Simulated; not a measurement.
## Where Ga_i (6-fold void) puts its levels in the gap of Ga2O3 (R-3c)

Charge states of Ga_i (6-fold void) in Ga2O3 (R-3c), set against the band edges. Model: a cell of 80 host atoms with 1 Ga put in.

Program: an electronic-structure code. Level of theory: place-levels on PBEsol runs: charge-transition levels and formation energies with image-charge correction and potential alignment at the atomic sites; PAW set soft_1. Results are calculated unless marked as measured.

### Step 1. The structure

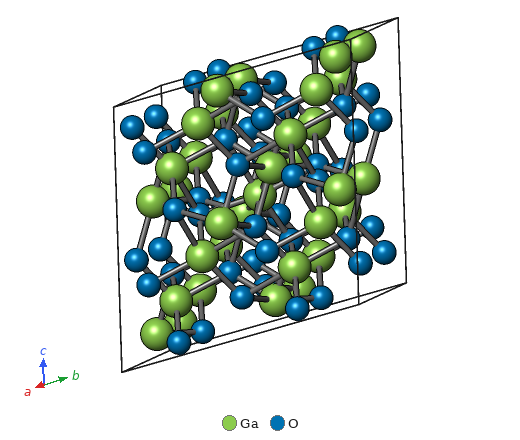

Start, viewed slightly off an axis; gallium green, oxygen blue. Bonds to atoms that aren't drawn are left out.

The cell holds 81 atoms: 33 Ga and 48 O. Its edges and angles: a = 10.665 Å, b = 10.665 Å, c = 10.665 Å, α = 55.9°, β = 55.9°, γ = 55.9°. It derives from Ga2O3 (space group R-3c). Nearest the centre at fractional (0.011, 0.009, 0.480): Ga81 at 0.00 Å, Ga61 at 1.95 Å, Ga13 at 1.95 Å, O49 at 1.95 Å, O6 at 1.95 Å, O55 at 2.08 Å, O28 at 2.08 Å, O80 at 2.21 Å.

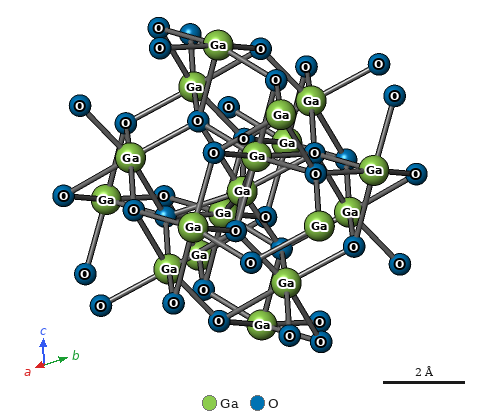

The atoms within 5 Å of the centre.

Structure file:

```xyz
81
Lattice="5.0010 2.8873 8.9658 -5.0010 2.8873 8.9658 0.0000 -5.7747 8.9658" Properties=species:S:1:pos:R:3 pbc="T T T"
Ga    0.0000    0.0000   11.5084
Ga    0.0000    0.0000    8.6647
Ga    0.0000    0.0000    1.9403
Ga    0.0000    0.0000    4.7840
O     0.7571    1.5760    5.6036
O     0.9863   -1.4437    5.6036
O    -1.7434   -0.1323    5.6036
O    -0.7571   -1.5760    7.8451
O     1.7434    0.1323    7.8451
O    -0.9863    1.4437    7.8451
Ga    0.0000   -2.8873   15.9913
Ga    0.0000   -2.8873   13.1476
Ga    0.0000   -2.8873    6.4232
Ga    0.0000   -2.8873    9.2670
O     0.7571   -1.3114   10.0866
O     0.9863   -4.3310   10.0866
O    -1.7434   -3.0197   10.0866
O    -0.7571   -4.4633   12.3280
O     1.7434   -2.7550   12.3280
O    -0.9863   -1.4437   12.3280
Ga   -2.5005    1.4437   15.9913
Ga   -2.5005    1.4437   13.1476
Ga   -2.5005    1.4437    6.4232
Ga   -2.5005    1.4437    9.2670
O    -1.7434    3.0197   10.0866
O    -1.5142    0.0000   10.0866
O    -4.2439    1.3114   10.0866
O    -3.2576   -0.1323   12.3280
O    -0.7571    1.5760   12.3280
O    -3.4868    2.8873   12.3280
Ga   -2.5005   -1.4437   20.4742
Ga   -2.5005   -1.4437   17.6305
Ga   -2.5005   -1.4437   10.9061
Ga   -2.5005   -1.4437   13.7499
O    -1.7434    0.1323   14.5695
O    -1.5142   -2.8873   14.5695
O    -4.2439   -1.5760   14.5695
O    -3.2576   -3.0197   16.8109
O    -0.7571   -1.3114   16.8109
O    -3.4868    0.0000   16.8109
Ga    2.5005    1.4437   15.9913
Ga    2.5005    1.4437   13.1476
Ga    2.5005    1.4437    6.4232
Ga    2.5005    1.4437    9.2670
O     3.2576    3.0197   10.0866
O     3.4868    0.0000   10.0866
O     0.7571    1.3114   10.0866
O     1.7434   -0.1323   12.3280
O     4.2439    1.5760   12.3280
O     1.5142    2.8873   12.3280
Ga    2.5005   -1.4437   20.4742
Ga    2.5005   -1.4437   17.6305
Ga    2.5005   -1.4437   10.9061
Ga    2.5005   -1.4437   13.7499
O     3.2576    0.1323   14.5695
O     3.4868   -2.8873   14.5695
O     0.7571   -1.5760   14.5695
O     1.7434   -3.0197   16.8109
O     4.2439   -1.3114   16.8109
O     1.5142    0.0000   16.8109
Ga    0.0000    2.8873   20.4742
Ga    0.0000    2.8873   17.6305
Ga    0.0000    2.8873   10.9061
Ga    0.0000    2.8873   13.7499
O     0.7571    4.4633   14.5695
O     0.9863    1.4437   14.5695
O    -1.7434    2.7550   14.5695
O    -0.7571    1.3114   16.8109
O     1.7434    3.0197   16.8109
O    -0.9863    4.3310   16.8109
Ga    0.0000    0.0000   24.9572
Ga    0.0000    0.0000   22.1134
Ga    0.0000    0.0000   15.3891
Ga    0.0000    0.0000   18.2328
O     0.7571    1.5760   19.0524
O     0.9863   -1.4437   19.0524
O    -1.7434   -0.1323   19.0524
O    -0.7571   -1.5760   21.2938
O     1.7434    0.1323   21.2938
O    -0.9863    1.4437   21.2938
Ga    0.0132   -2.7118    4.4829
```

Known beforehand: the electronic dielectric constant, (4.48, 4.48, 4.34), and the static one, (13.08, 13.08, 18.82), from a response run on this crystal (DFPT, PBEsol) at that run's own cell.

The cell's shortest repeat is 10.0 Å.

### Step 2. Charge states

A transition level is the Fermi level at which two charge states cost the same, so each charge needs its own total energy, at its own relaxed structure.

Each atom starts 0.05 Å or so off its site in a random direction. Forces are taken at one point at (¼, ¼, ¼). The cell holds 1 electron fewer than the neutral one, with a uniform background that keeps it neutral on the whole.

The sampling was tested on the host first: at the k-points planned (1x1x1 shifted 0.25 0.25 0.25) its energy lies 0.008 eV an atom from the dense-mesh value, under the bound of 0.02 eV set for this test; that bounds the host's error, not the defect's.

One state's input; the others differ in charge, spin, start and seed, and in occupations where the table says so.

The input, qp1.relax/input.yaml:

```yaml
crystal:
  lattice:
    - [2.50051634, 1.4436738, 4.48291352]
    - [-2.50051634, 1.4436738, 4.48291352]
    - [0.0, -2.88734754, 4.48291354]
  atoms:
    - { symbol: Ga, position: [0.85572467, 0.85572467, 0.85572467] }
    - { symbol: Ga, position: [0.64427533, 0.64427533, 0.64427533] }
    - { symbol: Ga, position: [0.14427533, 0.14427533, 0.14427533] }
    - { symbol: Ga, position: [0.35572467, 0.35572467, 0.35572467] }
    - { symbol: O, position: [0.75, 0.4472156, 0.0527844] }
    - { symbol: O, position: [0.4472156, 0.0527844, 0.75] }
    - { symbol: O, position: [0.0527844, 0.75, 0.4472156] }
    - { symbol: O, position: [0.25, 0.5527844, 0.9472156] }
    - { symbol: O, position: [0.9472156, 0.25, 0.5527844] }
    - { symbol: O, position: [0.5527844, 0.9472156, 0.25] }
  supercell: [2, 2, 2]
  defects:
    - { interstitial: { symbol: Ga, position: [0.011448, 0.008816, 0.479736] } }
total_charge: 1
basis:
  ecutwfc: 420
  xc_grid: 2
hamiltonian:
  xc: pbesol
  pseudopotentials: { kind: paw, paw: { folder: soft_1 }, xc_functional: pbe }
kpoints:
  mp_grid: { grid: [1, 1, 1], shift: [0.25, 0.25, 0.25] }
scf:
  occupations: { method: fixed }
  max_iter: 80
output:
  forces: true
  charged_corrections:
    epsilon: [4.48, 4.48, 4.34]
    static_epsilon: [13.08, 13.08, 18.82]
relax:
  f_tol: 0.02
  max_steps: 80
  random_displacement: { amplitude: 0.05, seed: 8527 }
checkpoint:
  write: "../qp1.relax.run"
  compress: false
  write_wavefunctions: true
  write_every: 100000
```

Run with:

```sh
dft run input.yaml --threads 4 --pin off --max-ram 15073MiB --backend cpu --events-out ev --progress --plain --runs-dir out
```

Defect states can disperse in a cell of this size, so the energy is taken again at a 2×2×2 shifted mesh, on the relaxed structure.

The run of this state that the levels use, under PBEsol:

The input, qp1.point/input.yaml:

```yaml
crystal:
  checkpoint: "../qp1.relax.run"
  host: checkpoint
total_charge: 1
basis:
  ecutwfc: 420
  xc_grid: 2
hamiltonian:
  xc: pbesol
  pseudopotentials: { kind: paw, paw: { folder: soft_1 }, xc_functional: pbe }
kpoints:
  mp_grid: { grid: [2, 2, 2], shift: [0.5, 0.5, 0.5] }
scf:
  occupations: { method: fermi_dirac, width: 0.01 }
  max_iter: 80
output:
  forces: true
  eigenvalues: true
  charged_corrections:
    epsilon: [4.48, 4.48, 4.34]
    static_epsilon: [13.08, 13.08, 18.82]
    defect_position: [0.011448, 0.008816, 0.479736]
  eigenstates: { localisation: true }
  populations: true
  band_densities: [{ bands: [v1, v1] }, { bands: [c1, c1] }]
  write_density: true
  write_potential: true
  volumetric_format: npy
  elf: true
checkpoint:
  read: "../qp1.relax.run"
  write: "../qp1.point.run"
  compress: false
  write_wavefunctions: false
  write_every: 100000
```

Relaxations under PBEsol at one point at (¼, ¼, ¼); times on 4 threads of Arm Neoverse V1, shared host:

```tsv
charge	moment (μB)	occupations	outcome	steps	largest displacement against the far atoms (Å)	time
0	1	fixed	converged	10	0.51	7.1 min
+1	0	fixed	converged	6	0.49	2.2 min
+2	1	fixed	converged	6	0.49	4.4 min
+3	0	fixed	converged	6	0.48	2.2 min
```

Single points under PBEsol at a 2×2×2 shifted mesh; times on 4 threads of Arm Neoverse V1, shared host:

```tsv
charge	moment (μB)	occupations	outcome	time
0	1	fermi-dirac	converged	5.6 min
+1	0	fermi-dirac	converged	2.6 min
+2	1	fermi-dirac	converged	6.4 min
+3	0	fermi-dirac	converged	2.4 min
```

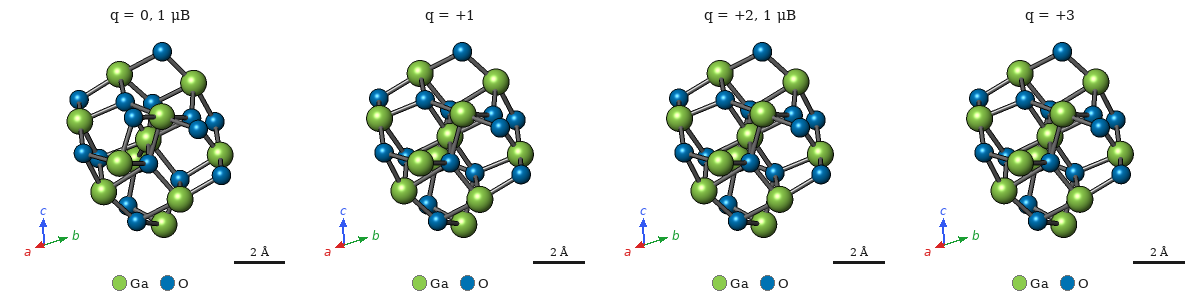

The structures near the centre after relaxation with PBEsol, by charge.

Distances (Å) from Ga81 to the nearest atoms after relaxation with PBEsol:

```tsv
charge	moment (μB)	1.	2.	3.	4.	5.	6.
0	1	O 2.04	O 2.04	O 2.04	O 2.13	O 2.13	O 2.13
+1	0	O 1.97	O 1.97	O 1.97	O 1.97	O 1.97	O 1.97
+2	1	O 1.97	O 1.97	O 1.97	O 1.97	O 1.97	O 1.97
+3	0	O 1.97	O 1.97	O 1.97	O 1.97	O 1.97	O 1.97
```

### Step 3. place-levels, PBEsol

A charged cell interacts with its images and the background, and its potential has another zero than the host's. place-levels removes the first by a point-charge model, screened by the static dielectric constant since the ions have relaxed around the charge, and the second by comparing potentials at atoms far from the defect.

The host is a run of the defect-free crystal in the same cutoffs, grids and k-points, so that basis and sampling errors cancel in part in the differences. The host is run in a cell of 10 atoms on a matching mesh. Its band edges are searched through the zone by a band path, so the gap is smaller than, or equal to, that on the mesh. Chemical potentials are energies per atom of Ga (alpha-Ga (Cmce)), run with the same functional and cutoff.

The input, levels.point.yaml:

```yaml
host:
  run: host.point.run
states: [q0_M1.point.run, qp1.point.run, qp2_M1.point.run, qp3.point.run]
geometry_from:
  q0_M1.point.run: q0_M1.relax.run
  qp1.point.run: qp1.relax.run
  qp2_M1.point.run: qp2_M1.relax.run
  qp3.point.run: qp3.relax.run
  host.point.run: host.relax.run
chemical_potentials:
  Ga:
    energy: -3743.205341
    dataset: <sha256 of the dataset>
epsilon: [4.48, 4.48, 4.34]
static_epsilon: [13.08, 13.08, 18.82]
vertical:
  - { from: qp1.point.run, to: qp1.point_neutral.run }
  - { from: qp2_M1.point.run, to: qp2_M1.point_neutral.run }
  - { from: qp3.point.run, to: qp3.point_neutral.run }
```

Run with:

```sh
dft place-levels levels.point.yaml -- --threads 4 --pin off --max-ram 15073MiB
```

Numbers of over 12 decimals in the logs are rounded to 6 here.

What it wrote:

```text
[... repeated set-up lines and file paths are left out, and long positions are rounded to six places ...]
(+3/+2) 2.706 eV above the valence edge (+3.204 eV without the band-filling correction), in the conduction band; not on the lower envelope
(+2/+1) 2.698 eV above the valence edge (+3.429 eV without the band-filling correction), 0.000 eV under the conduction edge; not on the lower envelope
(+1/0) 3.551 eV above the valence edge (+4.018 eV without the band-filling correction), in the conduction band
(+3/+1) 2.702 eV above the valence edge (+3.317 eV without the band-filling correction), in the conduction band: charges between them are lowest nowhere
formation energy of charge +3: -3.952 eV with the Fermi level at the valence edge
formation energy of charge +2: -1.247 eV with the Fermi level at the valence edge
formation energy of charge +1: +1.452 eV with the Fermi level at the valence edge
formation energy of charge 0: +5.003 eV with the Fermi level at the valence edge
vertical +1 to 0: no energy, since no alignment is typed
  the change from vertical[0].from (qp1.point.run) to vertical[0].to (qp1.point_neutral.run): by its potential at epsilon [4.48, 4.48, 4.34] it stands at 1.000 1.000 0.499, with an rms radius of about 6.4 Å (3.7 3.7 3.7 Å across the planes of the cell's [...]
vertical +2 to 0: no energy, since no alignment is typed
  the change from vertical[1].from (qp2_M1.point.run) to vertical[1].to (qp2_M1.point_neutral.run): by its potential at epsilon [4.48, 4.48, 4.34] it stands at 0.999 0.000 0.500, with an rms radius of about 5.8 Å (3.3 3.3 3.3 Å across the planes of the cell's [...]
vertical +3 to 0: no energy, since no alignment is typed
  the change from vertical[2].from (qp3.point.run) to vertical[2].to (qp3.point_neutral.run): by its potential at epsilon [4.48, 4.48, 4.34] it stands at 0.000 0.000 0.499, with an rms radius of about 5.6 Å (3.2 3.2 3.2 Å across the planes of the cell's [...]
  edges by pbesol, gap 2.698 eV; the host is sampled to repeats of 20.00 Å
  the defect's cells are sampled to repeats of 20.00 Å, like sampling
  charge +3: -150508.3492 eV with its correction of +2.065 eV, at epsilon [13.08, 13.08, 18.82], aligned at sites: +0.2290 eV, mean over 28 atomic sites at or beyond 5.00 Å from the defect at [0.0114, 0.0088, 0.4797], with +0.000000 for the charge's moments [...]
  charge +2: -150496.1933 eV with its correction of +1.165 eV, at epsilon [13.08, 13.08, 18.82], aligned at sites: +0.2762 eV, mean over 28 atomic sites at or beyond 5.00 Å from the defect at [0.0114, 0.0088, 0.4797], with +0.000000 for the charge's moments [...]
  charge +1: -150483.8127 eV with its correction of +0.476 eV, at epsilon [13.08, 13.08, 18.82], aligned at sites: +0.3229 eV, mean over 28 atomic sites at or beyond 5.00 Å from the defect at [0.0114, 0.0088, 0.4797], with +0.000000 for the charge's moments [...]
  charge 0: +0.000 eV for its dipole among its images, +0.000 omitted
  of states[3] (qp3.point.run): it parts from the run at its places by a charge that spreads by about 3.2 Å along one vector (1.4 Å or more is wide), by its potential at epsilon [4.48, 4.48, 4.34], taken for that of held ions (one typed too small widens it), [...]
  of states[2] (qp2_M1.point.run): it parts from the run at its places by a charge that spreads by about 3.3 Å along one vector (1.4 Å or more is wide), by its potential at epsilon [4.48, 4.48, 4.34], taken for that of held ions (one typed too small widens [...]
  of states[1] (qp1.point.run): it parts from the run at its places by a charge that spreads by about 3.7 Å along one vector (1.4 Å or more is wide), by its potential at epsilon [4.48, 4.48, 4.34], taken for that of held ions (one typed too small widens it), [...]
  of states[0] (q0_M1.point.run): a band-filling correction moves a carrier to the host's band edge, which changes its energy by -1.696 eV; its displacements don't fall off away from the defect: farther atoms stand 0.027 Å off the host's places. [...]
  of vertical[0].from (qp1.point.run): its displacements don't fall off away from the defect: farther atoms stand 0.038 Å off the host's places. [...]
  of vertical[0].to (qp1.point_neutral.run): its displacements don't fall off away from the defect: farther atoms stand 0.038 Å off the host's places. [...]
  of vertical[1].from (qp2_M1.point.run): its displacements don't fall off away from the defect: farther atoms stand 0.039 Å off the host's places. [...]
  of vertical[1].to (qp2_M1.point_neutral.run): its displacements don't fall off away from the defect: farther atoms stand 0.039 Å off the host's places. [...]
  of vertical[2].from (qp3.point.run): its displacements don't fall off away from the defect: farther atoms stand 0.038 Å off the host's places. [...]
  of vertical[2].to (qp3.point_neutral.run): its displacements don't fall off away from the defect: farther atoms stand 0.038 Å off the host's places. [...]
```

Wall time 0.55 s (4 threads of Arm Neoverse V1, shared host).

Under PBEsol the gap is 2.70 eV, (+3/+2) 2.71 (outside the gap) (with band filling), (+2/+1) 2.70 (with band filling), (+1/0) 3.55 (outside the gap) (with band filling) eV.

Levels between the charges placed, in eV above the valence top:

```tsv
	gap (eV)	(+3/+2)	(+2/+1)	(+1/0)
PBEsol	2.70	2.71	2.70	3.55
```

Corrections by state:

```tsv
charge	moment (μB)	image terms and alignment (eV)	band filling (eV)	ε used	over the lowest of its charge, as the program ranks them, band filling apart (eV)
+3	0.0	2.065	-	principal values (13.08, 13.08, 18.82)	0.000
+2	1.0	1.165	-0.499	principal values (13.08, 13.08, 18.82)	0.000
+1	0.0	0.476	-1.229	principal values (13.08, 13.08, 18.82)	0.000
0	1.0	0.000	-1.696	-	0.000
```

The charged structures listed were also run neutral, and place-levels reads from each pair, by the potential or the spins, how wide the charge is by which they differ; that can be the carrier of either run.

```tsv
charge	rms radius (Å)	spread where it is widest against the cell (Å)	wide from (Å)	reading
+3	5.6	3.22	1.43	wide
+2	5.8	3.32	1.43	wide
+1	6.4	3.68	1.43	wide
```

The neutral runs of these pairs need not share the spin of the lowest neutral state, and very wide values only mean spread over the cell.

From the program's caveats on the states, each cut to its opening words:

- charge +3: it parts from the run at its places by a charge that spreads by about 3.2 Å along one vector (1.4 Å or more is wide), by its potential at epsilon [4.48, 4.48, [...]
- charge +3: its sublattices stand up to 0.0181 Å off the host's, which by the two runs' forces adds about -0.01 eV to its energy against the host's, and moves the band [...]
- charge +3, +1: its displacements don't fall off away from the defect: farther atoms stand 0.038 Å off the host's places
- charge +2 (1 μB): it parts from the run at its places by a charge that spreads by about 3.3 Å along one vector (1.4 Å or more is wide), by its potential at epsilon [4.48, 4.48, [...]
- charge +2 (1 μB): a band-filling correction moves a carrier to the host's band edge, which changes its energy by -0.499 eV
- charge +2 (1 μB): its sublattices stand up to 0.0201 Å off the host's, which by the two runs' forces adds about -0.01 eV to its energy against the host's, and moves the band [...]
- charge +2 (1 μB): its displacements don't fall off away from the defect: farther atoms stand 0.039 Å off the host's places
- charge +2 (1 μB): its moments are held at its close (magnetization.spin_locking), by a field of 0.515 eV a Bohr magneton, and its energy and levels are of the state that this [...]
- charge +1: it parts from the run at its places by a charge that spreads by about 3.7 Å along one vector (1.4 Å or more is wide), by its potential at epsilon [4.48, 4.48, [...]
- charge +1: a band-filling correction moves a carrier to the host's band edge, which changes its energy by -1.229 eV
- charge +1: its sublattices stand up to 0.0223 Å off the host's, which by the two runs' forces adds about -0.01 eV to its energy against the host's, and moves the band [...]
- charge 0 (1 μB): a band-filling correction moves a carrier to the host's band edge, which changes its energy by -1.696 eV
- charge 0 (1 μB): its displacements don't fall off away from the defect: farther atoms stand 0.027 Å off the host's places
- charge 0 (1 μB): its moments are held at its close (magnetization.spin_locking), by a field of 0.161 eV a Bohr magneton, and its energy and levels are of the state that this [...]

The host's formation energy from the elements is -1.922 eV per atom; it sets how far the chemical potentials can move.

Limit set by the element alone; other compounds of these elements are not counted. Chemical potentials from the elements' reference states: Ga 0.00 eV, O -3.20 eV. Formation energy by charge state (Ga-rich; gap 2.70 eV):

```tsv
charge	at valence top (eV)	at conduction bottom (eV)	correction included (eV)
+3	-3.95	4.14	2.06
+2	-1.25	4.15	0.67
+1	1.45	4.15	-0.75
0	5.00	5.00	-1.70
```

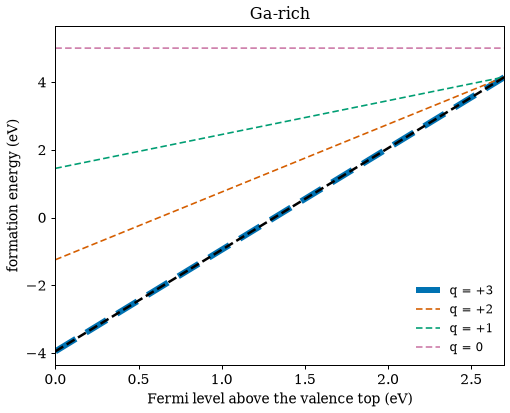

Formation energy against Fermi level; the thick line follows the lowest charge state.

Limit set by the element alone; other compounds of these elements are not counted. Chemical potentials from the elements' reference states: O 0.00 eV, Ga -4.81 eV. Formation energy by charge state (O-rich; gap 2.70 eV):

```tsv
charge	at valence top (eV)	at conduction bottom (eV)	correction included (eV)
+3	0.85	8.95	2.06
+2	3.56	8.96	0.67
+1	6.26	8.96	-0.75
0	9.81	9.81	-1.70
```

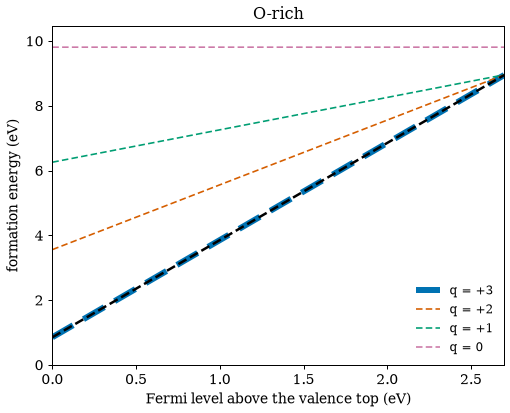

Formation energy against Fermi level; the thick line follows the lowest charge state.

The charge transition levels (eV, zero at the valence-band top of the host):

```tsv
	conduction bottom	valence top
Ga_i (6-fold void)	2.70	0.00
```

```tsv
	level	energy (eV)
Ga_i (6-fold void)	(+3/+1)	2.70
```

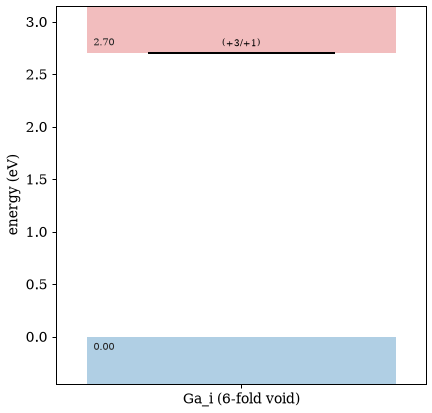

Charge transition levels. Shaded: valence and conduction bands.

[end of part 1 of 2]

[Logs are printed without paths, hosts, clocks, repeated set-up lines and the standing remarks that a program may print on its own settings, such as how far it seeks lower states.]

[Hosts, paths, dates, database ids (printed as entryN), source tags and the programs' standing remarks are cut or masked in the printed files.]

[Where a table of states has a column of steps, it counts the stored structures, which are thinned; the runs took as many ionic steps or more.]

[A defect's name tells the site on which it was built; relaxed atoms can leave that site.]

[For some hosts the program warned that the k-mesh of the response run may be too coarse for force constants and the static dielectric constant; such warnings are not shown here.]
